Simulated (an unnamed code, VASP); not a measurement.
# ZnCr2S4 (Kalininite): VASP beside the unnamed code, part 2 of 2

One calculation is typed for both programs; each brings its own data sets and cutoff. How far apart do they land?

VASP 6.6.1 and the unnamed code.

So far. Step 2 (VASP: single point, PBE, DFT+U): The run ends at a pressure of 4.07 GPa, with forces up to 0.21 eV/Å.

In doubt: warnings of the run leave room for a lower electronic state, so energies may not be the lowest and differences between runs may mislead.

**3. The unnamed code: single point, PBE, DFT+U**

Level of this step: the unnamed code beside VASP: Kohn-Sham DFT, plane waves, PBE, DFT+U (unnamed code).

The unnamed code runs on its default PAW (the set named soft_2) files.

The same cell, functional, mesh and smearing now go to the unnamed code, which takes its cutoff from its data sets.

The input, input.yaml:

```yaml
crystal:
  lattice:
    - [0.0, 4.993, 4.993]
    - [4.993, 0.0, 4.993]
    - [4.993, 4.993, 0.0]
  atoms:
    - { symbol: Zn, position: [0.0, 0.0, 0.0] }
    - { symbol: Zn, position: [0.25, 0.25, 0.25] }
    - { symbol: Cr, position: [0.625, 0.625, 0.625], spin: 3.0 }
    - { symbol: Cr, position: [0.125, 0.625, 0.625], spin: 3.0 }
    - { symbol: Cr, position: [0.625, 0.625, 0.125], spin: -3.0 }
    - { symbol: Cr, position: [0.625, 0.125, 0.625], spin: -3.0 }
    - { symbol: S, position: [0.3842, 0.3842, 0.3842] }
    - { symbol: S, position: [0.4026, 0.8658, 0.8658] }
    - { symbol: S, position: [0.3842, 0.3842, 0.8474] }
    - { symbol: S, position: [0.8658, 0.4026, 0.8658] }
    - { symbol: S, position: [0.8474, 0.3842, 0.3842] }
    - { symbol: S, position: [0.8658, 0.8658, 0.8658] }
    - { symbol: S, position: [0.3842, 0.8474, 0.3842] }
    - { symbol: S, position: [0.8658, 0.8658, 0.4026] }
hamiltonian:
  xc: pbe
  pseudopotentials: { kind: paw }
  hubbard: { sites: [{ species: Cr, l: d, u_eff: 3.5 }] }
magnetization:
  spin_polarized: true
kpoints:
  mp_grid: { grid: [4, 4, 4] }
scf:
  occupations: { method: fermi_dirac, width: 0.1 }
  n_extra_bands: 15
output:
  forces: true
  stress: true
  eigenvalues: true
```

Run with:

```bash
> dft run input.yaml --threads 4 --pin off --max-ram 9216MiB --backend cpu --events-out ev --progress --plain --runs-dir out
```

Numbers of over 12 decimals in the logs are rounded to 6 here.

Output:

```text
Zn: projections on atomic orbitals take those of the free atom [Ar] 3d10 4s2, of charge +0.00 (hamiltonian.pseudopotentials.projection_atoms); the dataset's partial waves leave at most 6.8e-7 of an orbital's norm unspanned inside its sphere
Cr: projections on atomic orbitals take those of the free atom [Ne] 3s2 3p6 3d5 4s1, of charge +0.00 (hamiltonian.pseudopotentials.projection_atoms); the dataset's partial waves leave at most 7.0e-7 of an orbital's norm unspanned inside its sphere
S: projections on atomic orbitals take those of the free atom [Ne] 3s2 3p4, of charge +0.00 (hamiltonian.pseudopotentials.projection_atoms); the dataset's partial waves leave at most 1.6e-7 of an orbital's norm unspanned inside its sphere
scf.n_extra_bands = 15 over 64 filled bands (N_el = 128.0): the run solves 79 bands
Engine: dft, x86_64-unknown-linux-gnu
Pseudopotentials: kind: paw
Pseudopotential: Zn, paw, valence charge 12, recommended cutoff 420 eV (normal), Zn.paw
Pseudopotential: Cr, paw, valence charge 14, recommended cutoff 420 eV (normal), Cr.paw
Pseudopotential: S, paw, valence charge 6, recommended cutoff 420 eV (normal), S.paw
Functional definition: PBE
  parameter kappa = 0.804
  parameter beta = 0.066725
  exchange = pbe_x(kappa = kappa, mu = beta*pi^2/3)
  correlation = pbe_c(beta = beta)
Crystal: 14 atoms, lattice volume = 248.951 Å³
Basis set: ecut = 420 eV, 4909 PW (Γ), exchange–correlation on 96×96×96 points (8 copies of the dense FFT grid, shifted against one another)
Bands: 79, of which v1, the nominal top of the filled ones, is band 64 counted from 1 (63 counted from 0)
Symmetry: 8 space group operations
Space group: Imma (ITA 74), of the structure as read, at distance tolerance 6.3e-5 Å
Magnetic group: BNS 141.555 (UNI 1215), of the structure as read, at distance tolerance 6.3e-5 Å
k-points: 18 of 64
Non-local potential: Zn, projectors of the file, l = 0: 2, l = 1: 2, l = 2: 3, l = 3: 1
Non-local potential: Cr, projectors of the file, l = 0: 3, l = 1: 2, l = 2: 3, l = 3: 1
Non-local potential: S, projectors of the file, l = 0: 2, l = 1: 2, l = 2: 2
PAW form: soft (Blöchl's): semilocal exchange-correlation on the pseudo side does not see the compensation charge
PAW one-centre angular grid: Zn, 590 points (default); XC on 64 Gauss nodes
PAW one-centre angular grid: Cr, 590 points (default); XC on 64 Gauss nodes
PAW one-centre angular grid: S, 110 points (default); XC on 64 Gauss nodes
Initial density: superposition of atomic densities (chi_scale 0.1, normalization cell, long waves kept (reshape's long-wave potential 0.01 eV rms))
Starting moments: Σ|m| = 12 μB on 4 of 14 sites
Starting magnetic order: altermagnet, d-wave, planar spin-momentum locking; spin-degenerate planes through Γ normal to [1 -1 1], [1 1 -1] of the run's lattice
Initial wavefunctions: pseudopotential atomic-orbital guess
Functional: x = pbe(κ = 0.804, μ = 0.219515), c = pbe(β = 0.066725)
SCF iter   1: F=—  HF=-27364.933109 eV  |F-HF|=—  |Δ(HF+E_count)|=         —  Δρ=3.13e-2 (↑3.13e-2 ↓3.13e-2)  dr2=5.70e0  dr2_m=8.70e-1  M=0.000 μB ∫|m|=14.288 μB  β_m=1.00  ethr=3.10e-3  ⟨swp⟩=6.3  Hψ=10561  notcnv=0
preconditioner: auto → Resta (q_TF=auto, 2.442 Å⁻¹)  ε∞=8.6  [insulator: Δε(μ)=0.582 eV  Ē_g=8.371 eV  σ=0.100 eV  W_gap=0.90  n_scr=58 (ndim 8)  ℏωp=23.1 eV  f_vac=0.000  D(μ)=0.20/eV (n_scr^D=0)  ε∞_Penn≈8.6]
spin=Collinear: Resta preconditioning applied to the charge; magnetization (m = ρ↑ − ρ↓) channel mixes plain (no charge-response kernel on spin).
SCF iter   2: F=—  HF=-27366.909104 eV  |F-HF|=—  |Δ(HF+E_count)|=    1.98e0  Δρ=1.52e-2 (↑1.52e-2 ↓1.52e-2)  dr2=2.24e0  dr2_m=4.36e-2  M=-0.000 μB ∫|m|=15.022 μB  β_m=1.00  ethr=3.10e-3  ⟨swp⟩=2.0  Hψ=5682  notcnv=0  defer=78
SCF iter   3: F=—  HF=-27367.199213 eV  |F-HF|=—  |Δ(HF+E_count)|=   2.90e-1  Δρ=7.29e-3 (↑7.29e-3 ↓7.29e-3)  dr2=5.87e-1  dr2_m=3.69e-3  M=0.000 μB ∫|m|=15.131 μB  β_m=1.00  ethr=1.75e-3  ⟨swp⟩=2.2  Hψ=3898  notcnv=0  defer=78
SCF iter   4: F=—  HF=-27367.480647 eV  |F-HF|=—  |Δ(HF+E_count)|=   2.81e-1  Δρ=2.34e-3 (↑2.34e-3 ↓2.34e-3)  dr2=4.64e-2  dr2_m=2.05e-3  M=0.000 μB ∫|m|=15.017 μB  β_m=0.30  ethr=4.59e-4  ⟨swp⟩=2.2  Hψ=4382  notcnv=0  defer=78
SCF iter   5: F=—  HF=-27367.720166 eV  |F-HF|=—  |Δ(HF+E_count)|=   2.40e-1  Δρ=1.67e-3 (↑1.67e-3 ↓1.67e-3)  dr2=1.62e-2  dr2_m=2.69e-3  M=-0.000 μB ∫|m|=14.923 μB  β_m=0.30  ethr=3.63e-5  ⟨swp⟩=2.2  Hψ=4125  notcnv=0  defer=74
SCF iter   6: F=—  HF=-27367.857746 eV  |F-HF|=—  |Δ(HF+E_count)|=   1.38e-1  Δρ=1.43e-3 (↑1.43e-3 ↓1.43e-3)  dr2=2.92e-3  dr2_m=3.89e-3  M=-0.000 μB ∫|m|=14.825 μB  β_m=0.30  ethr=1.26e-5  ⟨swp⟩=2.1  Hψ=4434  notcnv=0  defer=72
SCF iter   7: F=—  HF=-27367.934722 eV  |F-HF|=—  |Δ(HF+E_count)|=   7.70e-2  Δρ=2.05e-3 (↑2.05e-3 ↓2.05e-3)  dr2=9.15e-3  dr2_m=7.91e-3  M=0.000 μB ∫|m|=14.708 μB  β_m=0.30  ethr=2.28e-6  ⟨swp⟩=2.0  Hψ=4996  notcnv=0  defer=72
SCF iter   8: F=—  HF=-27367.978611 eV  |F-HF|=—  |Δ(HF+E_count)|=   4.39e-2  Δρ=1.59e-3 (↑1.59e-3 ↓1.59e-3)  dr2=4.43e-4  dr2_m=5.72e-3  M=0.000 μB ∫|m|=14.645 μB  β_m=0.30  ethr=2.28e-6  ⟨swp⟩=2.0  Hψ=5022  notcnv=0  defer=72
[...]
SCF iter  15: F=—  HF=-27368.046730 eV  |F-HF|=—  |Δ(HF+E_count)|=   1.36e-3  Δρ=9.16e-4 (↑9.16e-4 ↓9.16e-4)  dr2=2.84e-4  dr2_m=1.86e-3  M=0.000 μB ∫|m|=14.316 μB  β_m=0.30  ethr=2.28e-7  ⟨swp⟩=2.1  Hψ=5214  notcnv=0  defer=66
Mixer restart at iter 15: flushing history
spin-set hold released at iteration 15 (site moments' squared step at or under half its running peak, from the soft ceiling on): the magnetisation degrees of freedom join the quasi-Newton model from the next iteration; the mixer history was flushed
SCF iter  16: F=—  HF=-27368.048252 eV  |F-HF|=—  |Δ(HF+E_count)|=   1.52e-3  Δρ=7.81e-4 (↑7.81e-4 ↓7.81e-4)  dr2=1.14e-4  dr2_m=1.37e-3  M=0.000 μB ∫|m|=14.292 μB  β_m=0.46  ethr=2.22e-7  ⟨swp⟩=2.1  Hψ=3966  notcnv=0  defer=62
SCF iter  17: F=—  HF=-27368.051555 eV  |F-HF|=—  |Δ(HF+E_count)|=   3.30e-3  Δρ=4.63e-4 (↑4.63e-4 ↓4.63e-4)  dr2=4.02e-4  dr2_m=4.13e-4  M=-0.000 μB ∫|m|=14.199 μB  β_m=0.56  ethr=8.94e-8  ⟨swp⟩=2.8  Hψ=5384  notcnv=0  defer=62
SCF iter  18: F=—  HF=-27368.052103 eV  |F-HF|=—  |Δ(HF+E_count)|=   5.48e-4  Δρ=6.20e-5 (↑6.20e-5 ↓6.20e-5)  dr2=3.16e-5  dr2_m=1.53e-6  M=0.000 μB ∫|m|=14.136 μB  β_m=0.74  ethr=8.94e-8  ⟨swp⟩=2.8  Hψ=5415  notcnv=0  defer=54
SCF iter  19: F=—  HF=-27368.052136 eV  |F-HF|=—  |Δ(HF+E_count)|=   3.27e-5  Δρ=2.30e-5 (↑2.30e-5 ↓2.30e-5)  dr2=6.85e-6  dr2_m=9.58e-8  M=0.000 μB ∫|m|=14.137 μB  β_m=0.87  ethr=2.47e-8  ⟨swp⟩=2.0  Hψ=3844  notcnv=0  defer=62
SCF iter  20: F=—  HF=-27368.052138 eV  |F-HF|=—  |Δ(HF+E_count)|=   1.95e-6  Δρ=9.32e-6 (↑9.32e-6 ↓9.32e-6)  dr2=7.18e-7  dr2_m=1.62e-8  M=-0.000 μB ∫|m|=14.138 μB  β_m=0.73  ethr=5.35e-9  ⟨swp⟩=2.0  Hψ=4217  notcnv=0  defer=62
SCF iter  21: F=-27368.052138 eV  HF=-27368.052138 eV  |F-HF|=1.30e-7  |Δ(HF+E_count)|=   2.03e-7  Δρ=3.57e-6 (↑3.57e-6 ↓3.57e-6)  dr2=7.52e-8  dr2_m=3.57e-9  M=0.000 μB ∫|m|=14.137 μB  ethr=7.81e-11  ⟨swp⟩=9.3  Hψ=11265  notcnv=0
SCF 1 converged in 21 iterations: F = -27368.052138 eV  dr2 = 7.52e-8
  greatest PAW one-centre occupation: 1.000 electrons in one spin orbital (limit 2), on the Cr atom at site 3 (counted from 0), in its partial waves of l = 0
WARN: an SCF from ferromagnetic starting moments (0.00, 0.00, -3.07, -3.07, -3.07, -3.07, 0.00, 0.00, 0.00, 0.00, 0.00, 0.00, 0.00, 0.00 Bohr magnetons, atom by atom) was not made, by what the run has read of turns of its moments that order reads lower: the deck asks for what bars it, or types moments that do (magnetization.spin_polarized, in the input reference, names some of the keys), or the run goes by scf.lower_state_search: light, the default, which as a rule tries one only behind a close that has lost an order of both signs, or on which an open d or half-filled 4f shell of a PAW file has lost a moment that was set nearer to Hund's than to what is left; [rest of the remark cut]
SCF converged after 21 iterations
Magnetization: 0.0000 μB (64.0000 up, 64.0000 down)
Absolute magnetization: 14.1439 μB (∫|ρ↑−ρ↓|, with the PAW one-centre terms)
Spin contamination: 6.4195 ħ² per cell (⟨S²⟩ above its minimum at these occupations)
Per-site moments (μB) at R_I (Å): [(1.4172721515439345e-10, 0.957478), (1.4172734115615595e-10, 0.957478), (2.850767, 0.993356), (2.850767, 0.993356), (-2.850767, 0.993356), (-2.850767, 0.993356), (0.038467, 0.957478), (0.038467, 0.957478), (-0.038467, 0.957478), (-0.038467, 0.957478), (0.038467, 0.957478), (0.038467, 0.957478), (-0.038467, 0.957478), (-0.038467, 0.957478)]
Free energy (F): -27368.052138 eV
Harris-Foulkes:  -27368.052138 eV  (|F-HF|=1.30e-7)
Internal energy: -27368.050791 eV  (E = F + TS)
E sigma→0 (E₀):  -27368.051464 eV
Entropy (-TS):   -0.001346 eV (-0.096 meV/atom)
Fermi energy:    8.670967 eV
--- Per-component energies (eV) ---
  E_band       = -1044.092084
  E_kinetic    = 2487.541970
  E_local      = -12636.201900  (includes V_loc(G=0)·N_el)
  E_nonlocal   = 1779.807218
  E_hartree    = 5326.855968
  E_xc         = -1609.501617
  E_vxc        = -1515.196085  (∫ρ·V_xc dr)
  E_hubbard    = 7.686880  (on-site DFT+U / exact-exchange correction)
  E_vhub       = -17.328616  (the Hubbard potential's part of the band-sum identity)
  E_paw        = -13244.891171  (= ΣΔE_a)
  E_vpaw       = -1796.395363  (= ΣTr[D̂ρ^β])
  E_aug_tail   = 0.000830  (compensation charges beyond the density's cutoff)
  E_ewald      = -9479.348970
  E_smearing   = -0.001346  (= −TS)
  E_closure    = 0.000000  (closes the sum)
  Σ components = -27368.052138   (vs F -27368.052138, Δ=0.00e0)
--- Forces (eV/Å), atoms counted from 1 ---
  atom   1  Zn    -0.00000003     0.00000000    -0.00000000
  atom   2  Zn     0.00000003    -0.00000000     0.00000000
  atom   3  Cr     0.00000000     0.00000000     0.00000000
  atom   4  Cr     0.00000000    -0.00000000     0.00000000
  atom   5  Cr     0.00000000     0.00000000    -0.00000000
  atom   6  Cr     0.00000000     0.00000000    -0.00000000
  atom   7  S     -0.09267762    -0.05573784    -0.05573784
  atom   8  S      0.09267762    -0.05573784    -0.05573784
  atom   9  S      0.09267763     0.05573782    -0.05573782
  atom  10  S     -0.09267763     0.05573782    -0.05573782
  atom  11  S     -0.09267762     0.05573784     0.05573784
  atom  12  S      0.09267762     0.05573784     0.05573784
  atom  13  S      0.09267763    -0.05573782     0.05573782
  atom  14  S     -0.09267763    -0.05573782     0.05573782
  max |Σ_I F_I| component: 1.39e-17 eV/Å
--- Stress (GPa, compression-positive) ---
        3.882998       0.000000      -0.000000
       -0.000000       3.662186      -0.000000
       -0.000000      -0.000000       3.662186
  P = ⅓ Tr σ = 3.7358 GPa (37.358 kbar)
--- Band table (eV; the first three rows and the last of 36) ---
  k-point 0 ↑: bands = [... 60 lower, 6.7560, 8.0866, 8.0879, 8.0904, 10.2309, 10.2451, 10.3774, 10.4571, ... 11 higher]
  k-point 1 ↑: bands = [... 60 lower, 6.9050, 7.2768, 7.9045, 7.9407, 9.9562, 10.1534, 10.2407, 10.3331, ... 11 higher]
  k-point 2 ↑: bands = [... 60 lower, 7.0727, 7.2656, 7.5803, 7.5914, 9.7034, 10.0205, 10.0936, 10.2986, ... 11 higher]
  k-point 17 ↓: bands = [... 60 lower, 7.0746, 7.0746, 7.2587, 7.2587, 9.5978, 9.5978, 10.0851, 10.0851, ... 11 higher]
Occupation matrices written to <dir>
```

Wall time 38 s (4 threads of Intel Xeon Platinum 8375C at 2.90GHz (Ice Lake), shared host); peak memory 1.3 GiB.

The column dr2 measures how far the density is from self-consistency, as an energy; F and HF (Harris–Foulkes) agree once it is small.

The run ends at a pressure of 3.74 GPa, with forces up to 0.12 eV/Å.

**4. Comparison**

Known differences besides the PAW data sets themselves: U acts on the PAW sphere in VASP and on atomic orbitals in the unnamed code, so only states and trends compare; the data sets hold 128 valence electrons in the unnamed code (default PAW (the set named soft_2) files) and 120 in VASP; the cutoff is 420 eV in the unnamed code and 350 eV in VASP (PREC = Normal); site moments are counted in spheres of each program's own size. Total energies have different zeros and are not compared.

Compared:

```csv
quantity,unnamed code,VASP,difference
pressure (GPa),3.74,4.07,-0.34
gap on the k mesh (eV),1.149,1.342,-0.193
moment on Cr4 (μB),2.85,3.04,-0.18
moment on Cr3 (μB),2.85,3.04,-0.18
moment on Cr6 (μB),-2.85,-3.04,+0.18
moment on Cr5 (μB),-2.85,-3.04,+0.18
```

Forces on 10 of the 14 atoms, picked by the larger force of the two programs (eV/Å; atoms numbered as in POSCAR):

```csv
atom,"unnamed code x, y, z","VASP x, y, z"
Zn1,"0.000, 0.000, 0.000","0.000, 0.000, 0.000"
Zn2,"0.000, 0.000, 0.000","0.000, 0.000, 0.000"
S7,"-0.093, -0.056, -0.056","-0.142, -0.112, -0.112"
S8,"0.093, -0.056, -0.056","0.142, -0.112, -0.112"
S9,"0.093, 0.056, -0.056","0.142, 0.112, -0.112"
S10,"-0.093, 0.056, -0.056","-0.142, 0.112, -0.112"
S11,"-0.093, 0.056, 0.056","-0.142, 0.112, 0.112"
S12,"0.093, 0.056, 0.056","0.142, 0.112, 0.112"
S13,"0.093, -0.056, 0.056","0.142, -0.112, 0.112"
S14,"-0.093, -0.056, 0.056","-0.142, -0.112, 0.112"
```

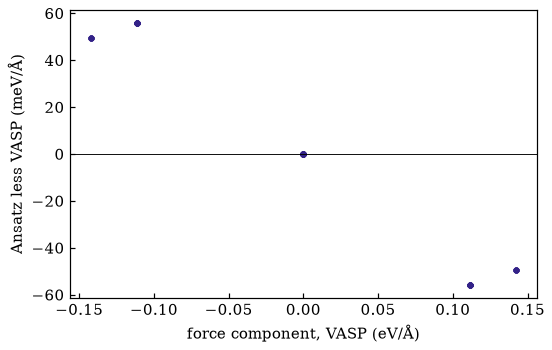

Difference of the force components against their size.

The forces differ by 41 meV/Å r.m.s., which is 43.9 % of the r.m.s. force of 0.09 eV/Å (both taken over all components).

**5. Outcome**

- difference in moment on Cr4 (single point, PBE, DFT+U): -0.18 μB

**Reading.** The difference in moment on Cr4 is -0.18 μB (single point, PBE, DFT+U). How closely two codes agree says nothing of how well the functional describes the real material.

[Lines on the potential files, build, host, timing and source positions are cut from VASP's logs without a mark.]

[Logs are printed without paths, hosts, clocks, repeated set-up lines and the standing remarks that a program may print on its own settings, such as how far it seeks lower states.]

[Hosts, paths, dates, database ids (printed as entryN), source tags and the programs' standing remarks are cut or masked in the printed files.]
